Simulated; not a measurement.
LuRu3B2: single-point calculation

System: LuRu3B2 (18 atoms in the cell).
Method: DFT, PBEsol, plane waves, PAW, no spin polarisation.

The structure derives from an entry of the Crystallography Open Database. Figures and captions count atoms from 1; the log counts them from 0 in places.

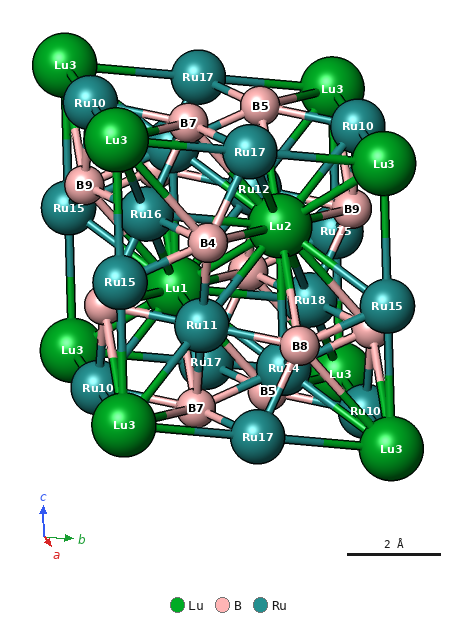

*The structure as given in the input (ball-and-stick view of the cell of the calculation, seen slightly off an axis; atoms are numbered from 1 in the order of the input). An atom can appear more than once, as a periodic image.*

## Input
```yaml
crystal:
  lattice:
    - [5.4152489174, -2.9e-09, 2.9913715831]
    - [-2.7076244562, 4.6897431318, 2.9913715831]
    - [-2.7076244612, -4.6897431289, 2.9913715831]
  atoms:
    - { symbol: Lu, position: [0.3333333333, 0.3333333333, 0.3333333333] }
    - { symbol: Lu, position: [0.6666666667, 0.6666666667, 0.6666666667] }
    - { symbol: Lu, position: [0.0, 1.0, 1.0] }
    - { symbol: B, position: [0.0, 0.3333333333, 0.6666666667] }
    - { symbol: B, position: [0.3333333333, 0.6666666667, 1.0] }
    - { symbol: B, position: [0.6666666667, 0.0, 0.3333333333] }
    - { symbol: B, position: [0.6666666667, 0.3333333333, 0.0] }
    - { symbol: B, position: [0.0, 0.6666666667, 0.3333333333] }
    - { symbol: B, position: [0.3333333333, 1.0, 0.6666666667] }
    - { symbol: Ru, position: [0.5, 0.0, 0.0] }
    - { symbol: Ru, position: [0.8333333333, 0.3333333333, 0.3333333333] }
    - { symbol: Ru, position: [0.1666666667, 0.6666666667, 0.6666666667] }
    - { symbol: Ru, position: [0.3333333333, 0.3333333333, 0.8333333333] }
    - { symbol: Ru, position: [0.6666666667, 0.6666666667, 0.1666666667] }
    - { symbol: Ru, position: [0.0, 0.0, 0.5] }
    - { symbol: Ru, position: [0.6666666667, 0.1666666667, 0.6666666667] }
    - { symbol: Ru, position: [0.0, 0.5, 0.0] }
    - { symbol: Ru, position: [0.3333333333, 0.8333333333, 0.3333333333] }
basis:
  ecutwfc: "700 eV"
  xc_grid: 2
kpoints:
  mp_grid: { grid: [4, 4, 4], shift: [0.5, 0.5, 0.5] }
hamiltonian:
  xc: pbesol
scf:
  occupations: { method: gaussian, width: 0.05 }
  algorithm: direct_min
output:
  forces: true
  eigenvalues: true
  stress: true
```

Launch command:
```bash
dft run input.yaml --threads 8 --pin off --max-ram 14336MiB --backend cpu --events-out ev --progress --plain --runs-dir out
```

## Output
```
Engine: dft, aarch64-unknown-linux-gnu
Pseudopotentials: kind: paw
Pseudopotential: Lu, paw, valence charge 25, recommended cutoff 420 eV (normal), Lu.paw
Pseudopotential: B, paw, valence charge 3, recommended cutoff 420 eV (normal), B.paw
Pseudopotential: Ru, paw, valence charge 16, recommended cutoff 420 eV (normal), Ru.paw
Functional definition: PBEsol
  exchange = pbesol_x
  correlation = pbesol_c
Crystal: 18 atoms, lattice volume = 227.908 Å³
Basis set: ecut = 700 eV, 9583 PW (Γ), exchange–correlation on 108×108×108 points (8 copies of the dense FFT grid, shifted against one another)
Bands: 143, of which v1, the nominal top of the filled ones, is band 119 counted from 1 (118 counted from 0)
Symmetry: 36 space group operations
Space group: P6/mmm (ITA 191), of the structure as read, at distance tolerance 6.1e-5 Å
k-points: 10 of 64
Non-local potential: Lu, projectors of the file, l = 0: 3, l = 1: 2, l = 2: 2, l = 3: 3
Non-local potential: B, projectors of the file, l = 0: 2, l = 1: 2, l = 2: 1
Non-local potential: Ru, projectors of the file, l = 0: 3, l = 1: 2, l = 2: 2, l = 3: 1
PAW form: soft (Blöchl's): semilocal exchange-correlation on the pseudo side does not see the compensation charge
PAW frozen core: Lu, regenerated for the run's functional, and the local potential with it (the file was generated under x = pbe(κ = 0.804, μ = 0.2195149727645171), c = pbe(β = 0.06672455060314922))
PAW frozen core: B, regenerated for the run's functional, and the local potential with it (the file was generated under x = pbe(κ = 0.804, μ = 0.2195149727645171), c = pbe(β = 0.06672455060314922))
PAW frozen core: Ru, regenerated for the run's functional, and the local potential with it (the file was generated under x = pbe(κ = 0.804, μ = 0.2195149727645171), c = pbe(β = 0.06672455060314922))
PAW one-centre angular grid: Lu, 590 points (default); XC on 64 Gauss nodes
PAW one-centre angular grid: B, 110 points (default); XC on 64 Gauss nodes
PAW one-centre angular grid: Ru, 590 points (default); XC on 64 Gauss nodes
Initial density: superposition of atomic densities (neutral atoms: chi_scale 0, normalization atom), corrected by the library's trained network
Initial wavefunctions: pseudopotential atomic-orbital guess
Functional: x = pbesol(κ = 0.804, μ = 0.12345679012345678), c = pbesol(β = 0.046)
SCF iter   1: F=—  HF=-97107.579718 eV  |F-HF|=—  |Δ(HF+E_count)|=         —  Δρ=8.24e-3  dr2=2.09e-1  ethr=1.77e-3  ⟨swp⟩=5.4  Hψ=6073  notcnv=0
preconditioner: auto → Kerker (q_TF=auto, 2.746 Å⁻¹)  [metal: Δε(μ)=0.022 eV  Ē_g=9.251 eV  σ=0.050 eV  W_gap=0.24  n_scr=80 (ndim 8)  ℏωp=31.0 eV  f_vac=0.000  D(μ)=9.47/eV (n_scr^D=80)]
SCF iter   2: F=—  HF=-97107.565195 eV  |F-HF|=—  |Δ(HF+E_count)|=   1.45e-2  Δρ=5.52e-3  dr2=7.85e-2  ethr=8.83e-5  ⟨swp⟩=5.8  Hψ=4014  notcnv=0  defer=1
iter 3 solved again at ethr=1.14e-6 eV; its pass at ethr=3.31e-5 eV (dr2=2.69e-3 eV) is discarded
SCF iter   3: F=—  HF=-97107.549414 eV  |F-HF|=—  |Δ(HF+E_count)|=   1.58e-2  Δρ=1.19e-3  dr2=3.85e-3  ethr=1.14e-6  ⟨swp⟩=4.8  Hψ=6388  notcnv=0
eigensolver tolerance schedule calibrated: the retry pair's looser diagonalisation under-reported the residual by θ = 0.30 (0.21/decade); ethr = c·dr2/N_el runs at the constant in force after the calibration composes with the one it found (an armed cap, an earlier calibration), c = 2.4e-2
SCF iter   4: F=—  HF=-97107.547479 eV  |F-HF|=—  |Δ(HF+E_count)|=   1.94e-3  Δρ=6.29e-4  dr2=1.37e-3  ethr=3.86e-7  ⟨swp⟩=4.0  Hψ=3358  notcnv=0
SCF iter   5: F=—  HF=-97107.547241 eV  |F-HF|=—  |Δ(HF+E_count)|=   2.38e-4  Δρ=6.91e-5  dr2=1.95e-5  ethr=1.37e-7  ⟨swp⟩=3.0  Hψ=2766  notcnv=0
SCF iter   6: F=—  HF=-97107.547237 eV  |F-HF|=—  |Δ(HF+E_count)|=   4.27e-6  Δρ=1.79e-5  dr2=9.41e-7  ethr=1.95e-9  ⟨swp⟩=4.1  Hψ=3762  notcnv=0
SCF iter   7: F=—  HF=-97107.547237 eV  |F-HF|=—  |Δ(HF+E_count)|=   1.45e-7  Δρ=7.20e-6  dr2=1.56e-7  ethr=9.42e-11  ⟨swp⟩=4.5  Hψ=3740  notcnv=0
SCF iter   8: F=-97107.547237 eV  HF=-97107.547237 eV  |F-HF|=1.39e-8  |Δ(HF+E_count)|=   2.51e-8  Δρ=1.82e-6  dr2=1.43e-8  ethr=1.56e-11  ⟨swp⟩=4.0  Hψ=3174  notcnv=0
the search or the solves at the SCF's close may have found levels that the self-consistency loop had missed (the run counts none). By its estimate they hold under 1e-12 electrons; where the run keeps them, the occupations were computed again with them
SCF 1 converged in 8 iterations: F = -97107.547237 eV  dr2 = 1.43e-8
  Residual-converged pass: ⟨swp⟩=4.0  Hψ=3379  notcnv=0  max |occ|·‖R‖ = 6.6e-6 eV (tolerance 6.7e-6 eV)  dr2=1.51e-8  dr2_onsite=1.53e-9  max |Δocc| = 1.9e-10
  greatest PAW one-centre occupation: 0.999 electrons in one spin orbital (limit 2), on the Ru atom at site 11 (counted from 0), in its partial waves of l = 0
```

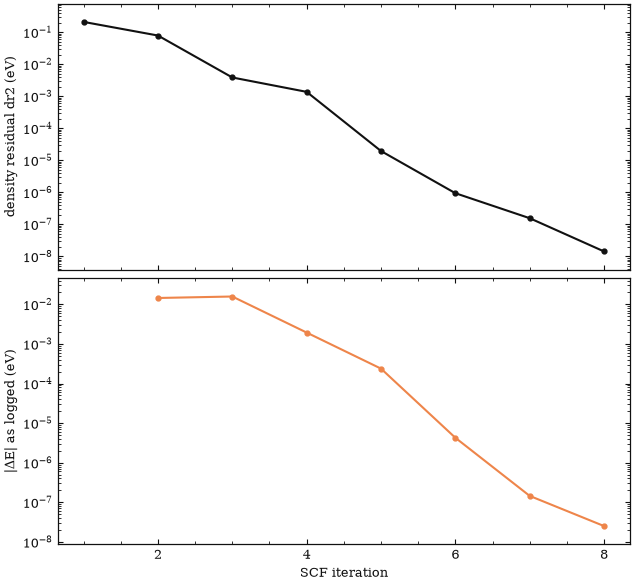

*Convergence of the self-consistent field: density residual dr2 and size of the energy change against the SCF iteration.*

The residual falls at every step.

```
SCF converged after 8 iterations
Stability not checked: this state was not tested for a lower state beside it, because a direct minimisation reached the state, and no test of it is asked (direct_minimisation; see scf.lower_state_search)
Free energy (F): -97107.547237 eV
Harris-Foulkes:  -97107.547237 eV  (|F-HF|=1.39e-8)
Internal energy: -97107.535418 eV  (E = F + TS)
E sigma→0 (E₀):  -97107.541327 eV
Entropy (-TS):   -0.011819 eV (-0.657 meV/atom)
Fermi energy:    19.377794 eV
--- Per-component energies (eV) ---
  E_band       = -316.283521
  E_kinetic    = 6194.996437
  E_local      = -31369.014718  (includes V_loc(G=0)·N_el)
  E_nonlocal   = 4923.276312
  E_hartree    = 12036.249698
  E_xc         = -2557.456910
  E_vxc        = -3163.681297  (∫ρ·V_xc dr)
  E_paw        = -52816.690830  (= ΣΔE_a)
  E_vpaw       = -974.344455  (= ΣTr[D̂ρ^β])
  E_aug_tail   = 0.000352  (compensation charges beyond the density's cutoff)
  E_ewald      = -33524.840190
  E_core_change = 5.944432  (= ΣΔE_core)
  E_smearing   = -0.011819  (= −TS)
  E_closure    = 0.000000  (closes the sum)
  Σ components = -97107.547237   (vs F -97107.547237, Δ=0.00e0)
--- Forces (eV/Å), atoms counted from 1 ---
  atom   1  Lu     0.00000000     0.00000000     0.00000000
  atom   2  Lu    -0.00000000     0.00000000    -0.00000000
  atom   3  Lu     0.00000000    -0.00000000     0.00000000
  atom   4  B      0.00000000     0.00000000    -0.00000000
  atom   5  B      0.00000000     0.00000000    -0.00000000
  atom   6  B      0.00000000     0.00000000    -0.00000000
  atom   7  B     -0.00000000    -0.00000000     0.00000000
  atom   8  B     -0.00000000    -0.00000000     0.00000000
  atom   9  B     -0.00000000    -0.00000000     0.00000000
  atom  10  Ru     0.00000000     0.00000000     0.00000000
  atom  11  Ru    -0.00000000     0.00000000     0.00000000
  atom  12  Ru    -0.00000000     0.00000000     0.00000000
  atom  13  Ru     0.00000000     0.00000000     0.00000000
  atom  14  Ru    -0.00000000     0.00000000     0.00000000
  atom  15  Ru     0.00000000     0.00000000     0.00000000
  atom  16  Ru     0.00000000     0.00000000     0.00000000
  atom  17  Ru    -0.00000000    -0.00000000     0.00000000
  atom  18  Ru     0.00000000     0.00000000     0.00000000
  max |Σ_I F_I| component: 2.16e-17 eV/Å
--- Stress (GPa, compression-positive) ---
        0.093674      -0.000000       0.000000
       -0.000000       0.093674       0.000000
       -0.000000       0.000000      -0.479413
  P = ⅓ Tr σ = -0.0974 GPa (-0.974 kbar)
--- Band table (eV; the first three rows and the last of 10) ---
  k-point 0: bands = ["-52.9677", "-52.9220", "-52.9220", "-52.9122", "-52.9122", "-52.8833", "-52.8833", "-52.8798", "-52.8701", "-36.0587", "-36.0447", "-36.0051", "-23.6224", "-23.3106", "-23.3106", "-23.2945", "-23.2945", "-23.1334", "-23.1334", "-23.0964", "-23.0964", "-23.0791", "-23.0024", "-23.0024", "-23.0007", "-22.9696", "-22.9556", "-22.9536", "-22.9068", "-22.9068", "-22.8295", "-22.8175", "-22.7103", "-22.7103", "-22.6870", "-22.6870", "-22.6753", "-22.6753", "-22.5720", "-7.4104", "-6.8287", "-6.7226", "-6.7226", "-6.7066", "-6.7066", "-6.6265", "-6.6265", "-6.6023", "9.1997", "11.1191", "11.1191", "11.5558", "11.5558", "12.6203", "13.6859", "13.6859", "13.9402", "13.9402", "13.9834", "14.0779", "14.3081", "14.4869", "14.4869", "14.9481", "15.0362", "15.0677", "15.0677", "15.0784", "15.0784", "15.0865", "15.0991", "15.1395", "15.1395", "15.1429", "15.1465", "15.1465", "15.1567", "15.1730", "15.1730", "15.1819", "15.1857", "15.1857", "15.2175", "15.2215", "15.2223", "15.5371", "15.6302", "15.6302", "15.7589", "15.7659", "15.8315", "15.8315", "15.9887", "15.9887", "16.2490", "16.2490", "16.5756", "16.6050", "16.6050", "16.6925", "16.6925", "16.7841", "17.6347", "17.6347", "17.7058", "18.1109", "18.5122", "18.6743", "18.6743", "18.7194", "18.7194", "18.7204", "18.7204", "18.7953", "18.7953", "19.0989", "19.0989", "19.6538", "19.7922", "19.8041", "19.8041", "20.0180", "20.5921", "20.7881", "20.7881", "20.9378", "21.5176", "21.5254", "21.9413", "22.4624", "22.7107", "22.7107", "22.8386", "22.8386", "23.2325", "23.2325", "24.0473", "24.0473", "24.6034", "24.6034", "24.8472", "24.8472", "24.9153"]
  k-point 1: bands = ["-52.9603", "-52.9397", "-52.9224", "-52.9116", "-52.9019", "-52.8835", "-52.8833", "-52.8797", "-52.8701", "-36.0590", "-36.0445", "-36.0051", "-23.5882", "-23.4188", "-23.3747", "-23.2182", "-23.2113", "-23.1465", "-23.1200", "-23.1003", "-23.0792", "-23.0758", "-23.0464", "-22.9954", "-22.9704", "-22.9696", "-22.9578", "-22.9534", "-22.9383", "-22.9070", "-22.8209", "-22.8094", "-22.7267", "-22.7192", "-22.7127", "-22.7094", "-22.6498", "-22.6332", "-22.5798", "-7.4111", "-6.8319", "-6.7369", "-6.7312", "-6.7006", "-6.6994", "-6.6287", "-6.6252", "-6.6018", "9.8110", "10.3094", "11.2726", "11.3771", "11.8251", "11.8661", "13.3573", "13.8573", "14.1052", "14.2243", "14.2589", "14.3282", "14.5927", "14.6443", "14.9780", "15.0132", "15.0356", "15.0503", "15.0792", "15.0826", "15.1021", "15.1121", "15.1192", "15.1328", "15.1336", "15.1390", "15.1402", "15.1708", "15.1751", "15.1799", "15.1804", "15.1990", "15.2165", "15.2181", "15.2345", "15.2390", "15.2751", "15.2937", "15.3553", "15.6688", "15.7308", "15.7335", "15.7384", "15.8261", "15.8387", "16.0297", "16.2220", "16.4120", "16.4461", "16.4910", "16.5910", "16.6737", "16.8240", "16.9442", "17.5112", "17.6820", "18.1019", "18.2389", "18.2405", "18.3179", "18.4359", "18.4568", "18.6111", "18.7612", "18.8053", "18.8541", "18.9881", "19.0102", "19.1525", "19.2564", "19.5317", "19.7838", "19.9257", "20.0864", "20.6716", "20.8752", "20.9455", "20.9985", "21.2233", "21.7555", "22.2132", "22.2620", "22.4125", "22.4533", "22.5545", "22.6528", "23.1022", "23.3017", "23.7614", "24.3884", "24.4297", "24.6161", "24.6991", "24.7107", "24.7117"]
  k-point 2: bands = ["-52.9558", "-52.9458", "-52.9282", "-52.9003", "-52.8995", "-52.8898", "-52.8853", "-52.8757", "-52.8721", "-36.0672", "-36.0279", "-36.0135", "-23.5230", "-23.5062", "-23.4087", "-23.1780", "-23.1463", "-23.1306", "-23.1234", "-23.0915", "-23.0879", "-23.0529", "-23.0454", "-23.0300", "-23.0239", "-23.0069", "-22.9891", "-22.9564", "-22.8952", "-22.8799", "-22.8024", "-22.7822", "-22.7702", "-22.7342", "-22.7232", "-22.7112", "-22.6157", "-22.6143", "-22.6039", "-7.2928", "-7.0842", "-6.7486", "-6.7416", "-6.6725", "-6.6716", "-6.6452", "-6.6426", "-6.4662", "9.5127", "10.7729", "11.2611", "11.3550", "11.6515", "11.9990", "13.4962", "13.6303", "14.0079", "14.1133", "14.4142", "14.4536", "14.5008", "14.6790", "14.9150", "14.9672", "15.0248", "15.0470", "15.0555", "15.0654", "15.0768", "15.1137", "15.1162", "15.1351", "15.1422", "15.1422", "15.1534", "15.1579", "15.1728", "15.1903", "15.2015", "15.2040", "15.2071", "15.2084", "15.2131", "15.2232", "15.2302", "15.2500", "15.3310", "15.3859", "15.3929", "15.7104", "15.7390", "15.7789", "15.9435", "16.1477", "16.3355", "16.6373", "16.7701", "16.9212", "17.0165", "17.1364", "17.1819", "17.5529", "17.6684", "17.6755", "17.9041", "17.9807", "18.0442", "18.0450", "18.1641", "18.2872", "18.2990", "18.3549", "18.4883", "18.5097", "18.6933", "18.8484", "18.9500", "19.1357", "19.3414", "19.5804", "19.6207", "20.2807", "20.3984", "21.0310", "21.5047", "21.8610", "21.8763", "22.0035", "22.0363", "22.2251", "22.4148", "22.4948", "22.5692", "22.6186", "22.6836", "23.4681", "23.8697", "24.3145", "24.5109", "24.5827", "24.6411", "24.8614", "25.0435"]
  k-point 9: bands = ["-52.9503", "-52.9397", "-52.9323", "-52.9118", "-52.9116", "-52.8833", "-52.8798", "-52.8738", "-52.8701", "-36.0590", "-36.0446", "-36.0051", "-23.5710", "-23.4188", "-23.3912", "-23.2269", "-23.2182", "-23.1811", "-23.0842", "-23.0840", "-23.0789", "-23.0595", "-23.0144", "-22.9954", "-22.9905", "-22.9846", "-22.9696", "-22.9534", "-22.9383", "-22.9069", "-22.8214", "-22.8211", "-22.7251", "-22.7191", "-22.7150", "-22.6976", "-22.6498", "-22.6441", "-22.5698", "-7.4198", "-6.8289", "-6.7369", "-6.7312", "-6.7085", "-6.7037", "-6.6322", "-6.6313", "-6.6018", "10.3094", "10.6764", "10.8347", "11.3307", "11.3772", "11.8307", "12.9402", "13.8571", "14.1064", "14.2857", "14.4032", "14.5071", "14.5508", "14.5924", "14.9780", "15.0123", "15.0466", "15.0503", "15.0596", "15.0695", "15.0793", "15.0823", "15.1012", "15.1192", "15.1200", "15.1327", "15.1690", "15.1751", "15.1771", "15.1989", "15.2002", "15.2028", "15.2085", "15.2183", "15.2345", "15.2467", "15.2930", "15.5297", "15.6129", "15.6690", "15.7313", "15.7366", "15.8481", "15.9896", "16.0295", "16.3538", "16.4721", "16.5919", "16.6143", "16.9446", "17.1292", "17.2746", "17.2804", "17.3788", "17.4546", "17.5111", "17.5995", "17.6807", "17.9353", "18.1711", "18.1729", "18.2403", "18.3693", "18.4359", "18.7085", "18.7297", "18.7913", "18.8543", "18.8775", "18.9880", "19.1082", "19.5306", "19.8765", "20.0028", "20.0733", "20.7233", "20.9457", "20.9604", "20.9736", "21.5575", "21.8572", "22.2130", "22.4533", "22.4878", "22.7351", "23.0917", "23.1026", "23.5116", "23.7617", "23.7799", "24.3889", "24.4293", "24.5612", "24.6636", "25.2359"]
```

## Summary

| quantity | value |
| --- | --- |
| outcome | converged |
| space group (tolerance 0.01 Å) | P6/mmm (191) |
| electrons treated | 237 |
| free energy | −97107.5472 eV |
| Fermi energy | 19.378 eV |
| gap on the k-point mesh | none (metallic) |
| pressure | −0.10 GPa |
| largest force (length of the vector) | under 0.001 eV/Å |
| hardware | 8 threads of Arm Neoverse V2, 24 GiB of memory available, shared host |
| wall time | 45 s (CPU time 5.7 min) |
| peak memory | 3.9 GiB |

## Notes

Settings chosen away from the usual ones: basis.ecutwfc set to 700 eV (from 420); scf.algorithm set to direct_min.
